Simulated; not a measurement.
Single-point calculation of CH5AlFGa

System: CH5AlFGa, SMILES F[CH2][AlH][GaH2].
Method: RKS PBE-d3bj/cc-pVTZ.

The geometry comes from this level: PBE0-D4/def2-TZVP. Figures and captions count atoms from 1; the log counts them from 0 in places.

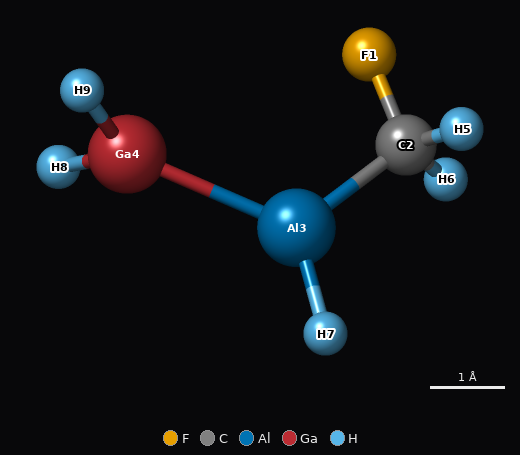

**Figure 1.** The structure (ball-and-stick view, seen at a tilt; atoms are numbered from 1 in the order of the input). Sticks mark near contacts. Bond lengths as drawn: Al–C 1.99 Å, Al–Ga 2.51 Å, Al–H 1.60 Å, C–F 1.41 Å, C–H 1.10 Å and Ga–H 1.58 Å.

## Key numbers

| quantity | value |
| --- | --- |
| outcome | converged |
| total energy | −62795.9383 eV |
| mean-field energy | −62795.7989 eV |
| dispersion energy | −0.1395 eV |
| SCF solution under orbital rotations | stable |
| largest force (length of the vector) | 0.589 eV/Å |
| dipole moment | 1.53 D |
| hardware | 4 threads of Arm Neoverse V1, 23 GiB of memory available, shared host |
| wall time | 1.9 s (CPU time 6.8 s) |
| peak memory | 0.25 GiB |

## Input
```yaml
crystal:
  periodic: [false, false, false]
  atoms:
    - {symbol: F, position_ang: [-0.825983, 1.576883, -0.989864]}
    - {symbol: C, position_ang: [0.544972, 1.427943, -0.719607]}
    - {symbol: Al, position_ang: [0.859745, -0.267930, 0.267328]}
    - {symbol: Ga, position_ang: [-1.170608, -1.663616, 0.765079]}
    - {symbol: H, position_ang: [0.868047, 2.313810, -0.157604]}
    - {symbol: H, position_ang: [1.075991, 1.466404, -1.679595]}
    - {symbol: H, position_ang: [2.371753, -0.596572, 0.657006]}
    - {symbol: H, position_ang: [-1.704024, -2.770040, -0.227087]}
    - {symbol: H, position_ang: [-2.019895, -1.486882, 2.084344]}
basis:
  gaussian: {orbitals: cc-pVTZ}
hamiltonian: {xc: {name: PBE}, dispersion: d3bj}
output: {forces: true}
```

Command:
```bash
dft run in.yaml --threads 4 --pin off --events-out ev --progress --plain --max-ram 10444MiB
```

## What the program printed
```
Functional definition: PBE
  name "PBE"
  cite "Perdew, Burke & Ernzerhof, Phys. Rev. Lett. 77, 3865 (1996) doi:10.1103/PhysRevLett.77.3865"
  parent pbe
  parameter kappa = 0.804
  parameter beta = 0.06672455060314922
  exchange = pbe_x(kappa = kappa, mu = beta*pi^2/3)
  correlation = pbe_c(beta = beta)
1246 factors; their error is unknown
mean field evaluation 1: about -62789.2513 eV, gradient 5.5e1 eV
mean field evaluation 2: about -62766.4774 eV, gradient 9.4e1 eV
mean field evaluation 4: about -62795.7047 eV, gradient 5.7e0 eV
mean field evaluation 8: about -62795.8251 eV, gradient 3.8e-2 eV
mean field evaluation 16: about -62795.7988 eV, gradient 2.4e-4 eV
mean field -62795.79883770 eV, -2307.7030427644 hartree, gradient 5.0e-5 eV, S^2 0.000000; 0 other end points of the search recorded, 0 dependent functions left out
the calculation of the forces begins
reference -62795.79889179 eV, -2307.7030447521 hartree; 32, 32 occupied and 175, 175 virtual orbitals, 1246 factors
Total energy: -62795.93834364 eV, -2307.7081695129 hartree
Atom 0 at    -0.825983     1.576883    -0.989864 Å, force    -0.577508     0.045133    -0.103972 eV/Å
Atom 1 at     0.544972     1.427943    -0.719607 Å, force     0.223596    -0.066265     0.067213 eV/Å
Atom 2 at     0.859745    -0.267930     0.267328 Å, force    -0.048551    -0.098861     0.047709 eV/Å
Atom 3 at    -1.170608    -1.663616     0.765079 Å, force     0.063079     0.042865    -0.015326 eV/Å
Atom 4 at     0.868047     2.313810    -0.157604 Å, force     0.120014     0.185192     0.133085 eV/Å
Atom 5 at     1.075991     1.466404    -1.679595 Å, force     0.165091     0.000940    -0.197275 eV/Å
Atom 6 at     2.371753    -0.596572     0.657006 Å, force     0.161587    -0.044377     0.046996 eV/Å
Atom 7 at    -1.704024    -2.770040    -0.227087 Å, force    -0.043870    -0.071483    -0.059773 eV/Å
Atom 8 at    -2.019895    -1.486882     2.084344 Å, force    -0.063436     0.006855     0.081342 eV/Å
Dipole moment:     0.316429     0.025778     0.029140 e Å
```

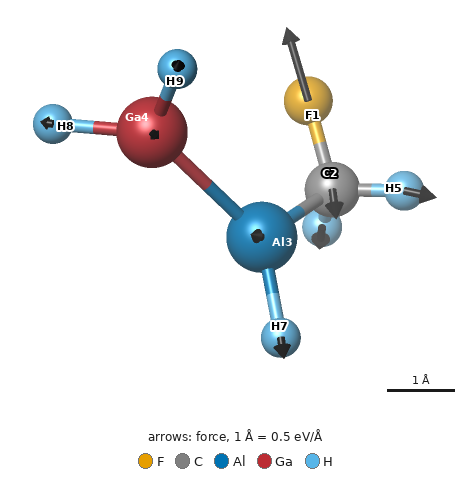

**Figure 2.** Forces on the atoms as black arrows (ball-and-stick view, seen at a tilt; atoms are numbered from 1 in the order of the input). The largest act on F1 (0.59 eV/Å); H5, H6 (0.26 eV/Å); C2 (0.24 eV/Å). The geometry is not a stationary point of this energy.

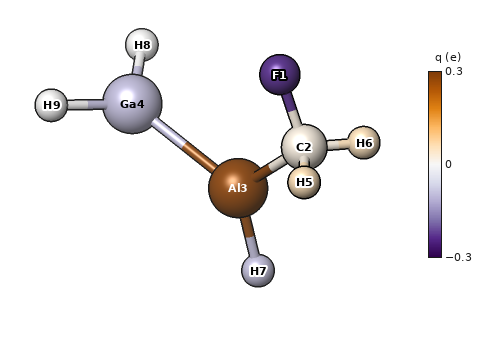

**Figure 3.** Mulliken charges, as the colour of each atom (ball-and-stick view, seen at a tilt; atoms are numbered from 1 in the order of the input; Mulliken charges depend strongly on the basis). By element: F −0.23, C +0.02, Al +0.29, Ga −0.10 and H −0.10 to +0.05 e.
